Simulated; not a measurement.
# Bands, cutoff and cost in G0W0 for Zr3N4 (R-3m), part 2 of 2

Aim: see how the G0W0 gap of Zr3N4 (R-3m) on LDA moves with empty bands and screening cutoff, and what each rung costs.

G0W0 on LDA, plane waves, PAW; PAW set soft_1. Known limits of the many-body steps: not at the basis limit; no spin-orbit coupling.

So far. Step 4 (684 empty bands, screening to 230 eV): Against the run with 6×6×6 mesh, 317 empty bands, screening to 138 eV, PAW set soft_1 files, the gap moves by +0.09 eV.

## 5. Changing the k mesh: 4×4×4 mesh, 317 empty bands, screening to 138 eV, PAW set soft_1 files

A second mesh at equal bands and cutoff isolates the sampling error. Bands and cutoff differ from the step before, so it is read against an earlier run that matches them.

input.yaml

```yaml
crystal:
  lattice:
    - [1.7177219876, 0.9917272519, 8.4506936434]
    - [-1.7177219876, 0.9917272519, 8.4506936434]
    - [0.0, -1.9834545038, 8.4506936434]
  atoms:
    - { symbol: Zr, position: [0.22195289, 0.22195289, 0.22195289] }
    - { symbol: Zr, position: [0.77804711, 0.77804711, 0.77804711] }
    - { symbol: Zr, position: [0.0, 0.0, 0.0] }
    - { symbol: "N", position: [0.62178125, 0.62178125, 0.62178125] }
    - { symbol: "N", position: [0.86793999, 0.86793999, 0.86793999] }
    - { symbol: "N", position: [0.13206001, 0.13206001, 0.13206001] }
    - { symbol: "N", position: [0.37821875, 0.37821875, 0.37821875] }
kpoints:
  mp_grid: { grid: [4, 4, 4] }
hamiltonian:
  xc: lda
  pseudopotentials: { kind: paw, paw: { folder: soft_1 }, xc_functional: pbe }
scf:
  occupations: { method: fixed }
gw:
  n_empty_bands: 317
  ecut_chi: 138
  qp_bands: [v2, c2]
  qp_kpoints: band_edges
  screening: { model: contour_deformation }
```

The run is started by

```console
$ dft run input.yaml --threads 4 --pin off --max-ram 138240MiB --backend cuda --events-out ev --progress --plain --runs-dir out --devices 1 --max-vram 26GiB
```

Numbers of over 12 decimals in the logs are rounded to 6 here.

What it wrote:

```text
GPUs: using 1 of 1 available (devices: 1).
[...]
GPU FFT provider: cuFFT
GPU libraries: cuBLAS 13.8.2, cuFFT 12.4.0, cuSOLVER 12.3.4
Crystal: 7 atoms, lattice volume = 86.375 Å³
Basis set: ecut = 420 eV, 1709 PW (Γ)
Bands: 35, of which v1, the nominal top of the filled ones, is band 28 counted from 1 (27 counted from 0)
Symmetry: 12 space group operations
[...]
k-points: 13 of 64
[...]
1    30     16.1987   -11.3096    -5.3422   -17.4733  0.7642    17.0388    17.0202  root
[...]
12    27     12.8994   -20.6039     2.6870   -17.8733  0.7396    12.8559    12.8559  root
    12    28     13.2515   -20.4375     2.4591   -18.0108  0.7391    13.2838    13.2838  root
    12    29     15.2986   -10.6594    -5.3531   -16.8063  0.7697    16.1090    16.0924  root
    12    30     15.2986   -10.6594    -5.3531   -16.8063  0.7697    16.1090    16.0924  root
[key lines of the parts left out:]
SCF converged after 9 iterations
Free energy (F): -13739.591981 eV
Fermi energy:    13.967796 eV
```

The job ended after 25 s (1 × NVIDIA H100 80GB HBM3 (shared by 3 runs) with 4 threads of AMD EPYC 7R13 (Zen 3), shared host; peak memory 1.4 GiB; 34 s of CPU time).

Numbers from this step:

```
bands summed                                 : 345
RPA ε∞ on this mesh (eigenvalues)            : 9.503, 13.41, 13.41
plane waves in the screening matrix          : 329
G0W0 gap on the mesh                         : 1.606 eV
k of the valence top                         : 0, 0, 0
k of the conduction bottom                   : 0, -0.5, -0.5
starting gap on the mesh                     : 1.029 eV
least direct G0W0 gap on the computed points : 1.792 eV
```

Against the run with 6×6×6 mesh, 317 empty bands, screening to 138 eV, PAW set soft_1 files, the gap moves by −0.03 eV.

## 6. Changing the frequency model: 6×6×6 mesh, 317 empty bands, screening to 138 eV, plasmon pole, PAW set soft_1 files

A plasmon pole stands in for the full frequency dependence of the screening; this run shows what that costs in accuracy.

input.yaml, as its differences from that of step 5:

```diff
@@ -14,3 +14,3 @@
 kpoints:
-  mp_grid: { grid: [4, 4, 4] }
+  mp_grid: { grid: [6, 6, 6] }
 hamiltonian:
@@ -25,2 +25,2 @@
   qp_kpoints: band_edges
-  screening: { model: contour_deformation }
+  screening: { model: godby_needs }
```

What it wrote:

```text
GPUs: using 1 of 1 available (devices: 1).
[...]
GPU FFT provider: cuFFT
GPU libraries: cuBLAS 13.8.2, cuFFT 12.4.0, cuSOLVER 12.3.4
Crystal: 7 atoms, lattice volume = 86.375 Å³
Basis set: ecut = 420 eV, 1709 PW (Γ)
Bands: 35, of which v1, the nominal top of the filled ones, is band 28 counted from 1 (27 counted from 0)
Symmetry: 12 space group operations
[...]
k-points: 32 of 216
[...]
1    30     15.8878   -11.4737    -4.9821   -17.2994  0.8040    16.7347    16.7314  root
[...]
31    27     12.8837   -20.4588     2.6183   -17.8749  0.7773    12.9180    12.9181  root
    31    28     13.2460   -20.3373     2.4171   -18.0095  0.7794    13.3354    13.3354  root
    31    29     15.3027   -10.7932    -5.1912   -16.8051  0.8111    16.1264    16.1232  root
    31    30     15.3027   -10.7932    -5.1912   -16.8051  0.8111    16.1264    16.1232  root
[key lines of the parts left out:]
SCF converged after 9 iterations
Free energy (F): -13739.629998 eV
Fermi energy:    13.959209 eV
```

It took 3.9 min on 1 × NVIDIA H100 80GB HBM3 (shared by 3 runs) with 4 threads; peak memory 3.7 GiB; 12 min of CPU time.

This step gave:

| Quantity | Value |
| --- | --- |
| bands summed | 345 |
| plasmon-pole fit frequency | 29.90 eV |
| RPA ε∞ on this mesh (eigenvalues) | 9.506, 11.79, 11.79 |
| plane waves in the screening matrix | 329 |
| G0W0 gap on the mesh | 1.568 eV |
| k of the valence top | 0, 0, 0 |
| k of the conduction bottom | 0, -0.5, -0.5 |
| starting gap on the mesh | 1.038 eV |
| least direct G0W0 gap on the computed points | 1.734 eV |

Against the run with 6×6×6 mesh, 317 empty bands, screening to 138 eV, PAW set soft_1 files, the gap moves by −0.07 eV.

## 7. Changing the files: 6×6×6 mesh, 317 empty bands, screening to 138 eV, hard PAW files

Other atomic data (hard PAW) test the pseudisation: the cutoff goes from 420 to 870 eV, with the same valence electrons.

This step: G0W0 on LDA, plane waves, PAW.

input.yaml, as its differences from that of step 6:

```diff
@@ -17,3 +17,3 @@
   xc: lda
-  pseudopotentials: { kind: paw, paw: { folder: soft_1 }, xc_functional: pbe }
+  pseudopotentials: { kind: paw, source: dft }
 scf:
@@ -25,2 +25,2 @@
   qp_kpoints: band_edges
-  screening: { model: godby_needs }
+  screening: { model: contour_deformation }
```

What it wrote:

```text
GPUs: using 1 of 1 available (devices: 1).
[...]
GPU FFT provider: cuFFT
GPU libraries: cuBLAS 13.8.2, cuFFT 12.4.0, cuSOLVER 12.3.4
Crystal: 7 atoms, lattice volume = 86.375 Å³
Basis set: ecut = 870 eV, 5033 PW (Γ)
Bands: 35, of which v1, the nominal top of the filled ones, is band 28 counted from 1 (27 counted from 0)
Symmetry: 12 space group operations
[...]
k-points: 32 of 216
[...]
1    30     15.8195   -11.4827    -5.0480   -17.3097  0.7657    16.6103    16.5984  root
[...]
31    27     12.8131   -20.4587     2.5335   -17.8748  0.7436    12.7626    12.7627  root
    31    28     13.1793   -20.3336     2.3445   -18.0080  0.7441    13.1981    13.1981  root
    31    29     15.2346   -10.8063    -5.2202   -16.8205  0.7743    16.0403    16.0287  root
    31    30     15.2346   -10.8063    -5.2202   -16.8205  0.7743    16.0403    16.0287  root
[key lines of the parts left out:]
SCF converged after 9 iterations
Free energy (F): -13741.426953 eV
Fermi energy:    13.891854 eV
```

The job ended after 4.1 min (1 × NVIDIA H100 80GB HBM3 (shared by 3 runs) with 4 threads; peak memory 2.9 GiB; 8.2 min of CPU time).

Numbers from this step:

```
bands summed                                 : 345
RPA ε∞ on this mesh (eigenvalues)            : 9.506, 11.79, 11.79
plane waves in the screening matrix          : 329
G0W0 gap on the mesh                         : 1.637 eV
k of the valence top                         : 0, 0, 0
k of the conduction bottom                   : 0, -0.5, -0.5
starting gap on the mesh                     : 1.036 eV
least direct G0W0 gap on the computed points : 1.819 eV
```

Against the run with 6×6×6 mesh, 317 empty bands, screening to 138 eV, PAW set soft_1 files, the gap moves by +0.002 eV.

## 8. Convergence and cost

Times are wall times on 1 × NVIDIA H100 80GB HBM3 (shared by 3 runs) with 4 threads of AMD EPYC 7R13 (Zen 3), shared host, good to a factor of about two.

```csv
mesh,files,frequency,bands summed,cutoff (eV),start (eV),G0W0 (eV),time,host memory (GiB)
6×6×6,PAW set soft_1,contour deformation,140,69,1.038,1.465,40 s,1.3
6×6×6,PAW set soft_1,contour deformation,345,138,1.038,1.635,1.7 min,2.0
6×6×6,PAW set soft_1,contour deformation,712,230,1.038,1.725,5.4 min,4.1
4×4×4,PAW set soft_1,contour deformation,345,138,1.029,1.606,25 s,1.4
6×6×6,PAW set soft_1,plasmon pole,345,138,1.038,1.568,3.9 min,3.7
6×6×6,hard PAW,contour deformation,345,138,1.036,1.637,4.1 min,2.9
```

How the two edges are built up, in eV (the quasiparticle level is the starting level plus Σx plus Σc less Vxc):

```csv
run,edge,start,Σx,Σc,Vxc,Z,QP
140 bands,valence top,13.96,-20.55,2.74,-18.38,0.76,14.52
140 bands,conduction bottom,15.00,-11.06,-4.16,-16.21,0.78,15.99
345 bands,valence top,13.96,-20.55,2.24,-18.38,0.75,14.03
345 bands,conduction bottom,15.00,-11.06,-4.49,-16.21,0.77,15.66
712 bands,valence top,13.96,-20.55,2.00,-18.38,0.74,13.78
712 bands,conduction bottom,15.00,-11.06,-4.64,-16.21,0.77,15.50
```

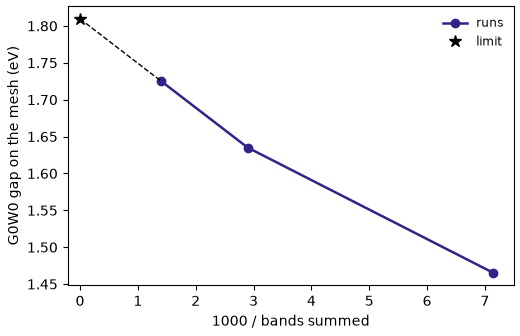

The gap against one over the number of bands; the dashed line carries the two highest rungs to the limit.

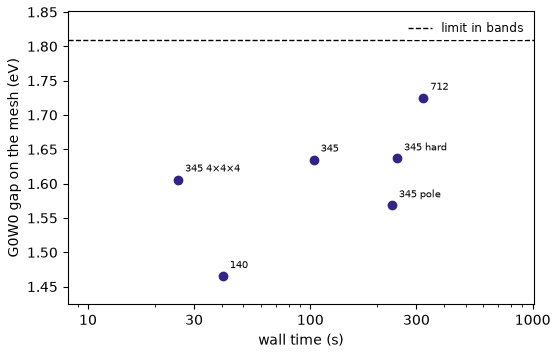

Result against wall time.

## 9. Results

```json
{
  "140 bands, 69 eV": "1.465 eV",
  "345 bands, 138 eV": "1.635 eV",
  "712 bands, 230 eV": "1.725 eV",
  "estimated limit in bands and cutoff": "1.81 eV",
  "mesh and start": "6×6×6, LDA"
}
```

What this shows: A line in one over the bands through the two highest rungs gives 1.81 eV, +0.08 eV from the top rung; the pair below gives 1.75 eV, so the estimate is still climbing. The rungs stand 0.34 eV (140 bands), 0.17 eV (345 bands) and 0.08 eV (712 bands) from it. From 140 to 712 bands the gap moves by +0.26 eV while the time grows 8.0-fold. Σc changes by −0.74 eV at the valence top and −0.48 eV at the conduction bottom, so the levels themselves move more than the gap between them. On the 4×4×4 mesh in place of 6×6×6 the gap differs by −0.03 eV, of which −0.01 eV is already in the start. The plasmon-pole model gives −0.07 eV against contour deformation, 11 % of the correction, and saved no time in this program. Hard PAW files move the gap by +0.002 eV at equal bands and cutoff, −0.001 eV of it in the start. The cheapest rung within 0.1 eV of this estimate is that with 712 bands (5.4 min). The many-body steps are scalar-relativistic: spin-orbit coupling is not in them.

[Paths, hosts, dates, memory and timing lines, banners, echoed tables and standing remarks are left out of the program output.]

[Logs are printed without paths, hosts, clocks, repeated set-up lines and the standing remarks that a program may print on its own settings, such as how far it seeks lower states.]

[Runs of the session that timed out or met a known fault of the program may be left out.]

[Cells called generated may have been cut or substituted from an entry of the Crystallography Open Database or the Materials Project.]

[Hosts, paths, dates, database ids (printed as entryN), source tags and the programs' standing remarks are cut or masked in the printed files.]
